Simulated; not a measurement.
# Counting the atoms in a cell of SbAs

SbAs (space group Fm3̄m, No. 225), with a = 5.763 Å. Cell and atoms were relaxed with PBEsol.

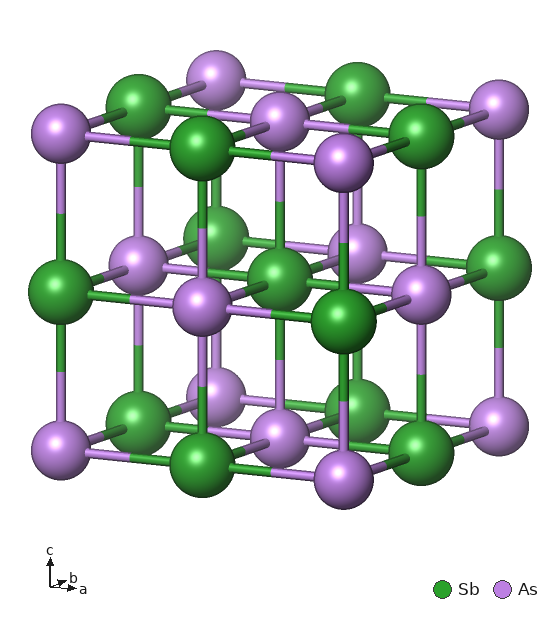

The picture shows more atoms than one cell owns: a corner is shared by eight cells, an edge by four and a face by two. That gives:

| element | place | drawn | share of each | atoms |
| --- | --- | --- | --- | --- |
| Sb | on an edge | 12 | 1/4 | 3 |
| Sb | inside | 1 | 1 | 1 |
| As | at a corner | 8 | 1/8 | 1 |
| As | on a face | 6 | 1/2 | 3 |

So the cell holds 4 Sb and 4 As, which is four formula units of SbAs.

Its volume is 191.44 Å³ and the atoms in it weigh 786.73 u, so the density is 786.73 × 1.6605 / 191.44 = 6.82 g/cm³.

Measured cost: 37 s on 8 threads of Intel Xeon at 2.10GHz (Emerald Rapids), shared host (cell relaxation, PBEsol, SbAs, 2 atoms, k-mesh 15×15×15, cutoff 420 eV).
